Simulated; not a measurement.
# Energy along a hop: V_O in SnO₂

An O vacancy in SnO₂ (P4₂/mnm), in a supercell of 72 atoms. A path for an O atom between two relaxed sites was found by the nudged elastic band method with five images, the highest of which climbs to the saddle (PBEsol). Points are images; the line only guides the eye.

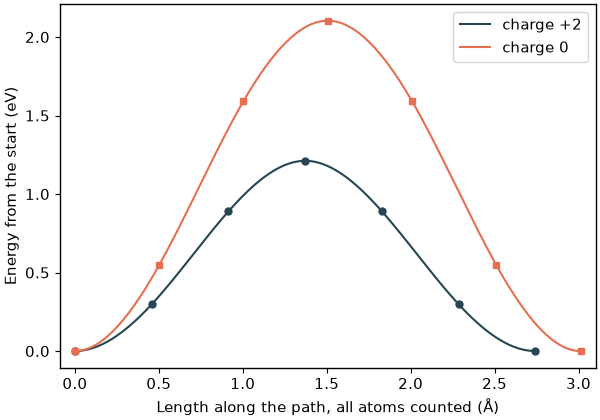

The hop is easiest in charge state +2 and hardest in 0. The barrier in charge state +2 is 1.21 eV, the same both ways to within 0.01 eV. At the highest image the moving O atom is 1.86 Å from its nearest neighbour, a Sn atom, against 2.01 Å at the start. The barrier in charge state 0 is 2.10 eV, the same both ways to within 0.01 eV. With an assumed attempt frequency of 10¹³ per second, that means about 6.1 hops per second at 500 K in charge state +2. Charged cells stand in a uniform background.

Values given without a source come from calculations.

Wall times of the underlying runs (nudged elastic band, PBEsol, Sn24O47, 71 atoms, k-mesh 1×1×1, cutoff 420 eV), all on 4 threads of Arm Neoverse V1, shared host:

| charge | wall time |
| --- | --- |
| +2 | 16 min |
| 0 | 17 min |
